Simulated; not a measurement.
# Optical absorption of Al₂O₃ by r²SCAN, PBE and LDA

Corundum (Al₂O₃), trigonal, space group R3̄c (No. 167); a = 4.760 Å and c = 12.996 Å. The same cell was run with r²SCAN, PBE and LDA on 6 × 6 × 6 k-points, for independent particles. The plot shows ε₂ for a field along the optic axis.

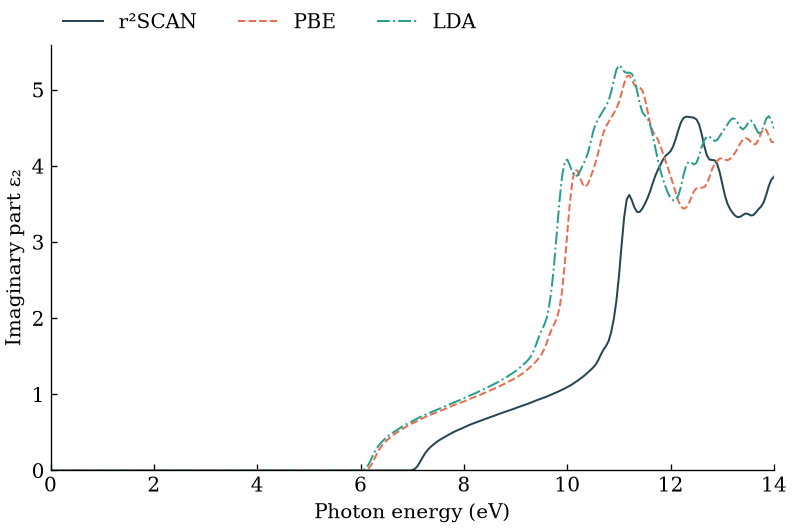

| functional | smallest vertical gap (eV) | ε∞, field along the optic axis |
| --- | --- | --- |
| r²SCAN | 7.11 | 3.02 |
| PBE | 6.22 | 3.28 |
| LDA | 6.16 | 3.35 |

r²SCAN opens the widest vertical gap, 7.11 eV, 0.95 eV more than LDA, and has the lowest ε∞. Moved up by 1.25 eV, the curve of LDA stays within 13 % of the tallest peak from that of r²SCAN. Small bumps can be left over from the k-mesh. The attraction between electron and hole is left out; with a gap this wide it binds excitons that shape the first part of a measured spectrum. Local fields are left out. All of these functionals as a rule give too small a gap.

Values given without a source come from calculations.

What the underlying runs cost (SCF and optical response, Al2O3, 10 atoms, k-mesh 6×6×6, dense mesh 6×6×6), all on 4 threads of Arm Neoverse V1, shared host:

| level | cutoff | wall time |
| --- | --- | --- |
| PBE | 420 eV | 23 s |
| LDA | 420 eV | 23 s |
| r2SCAN | 500 eV | 43 s |
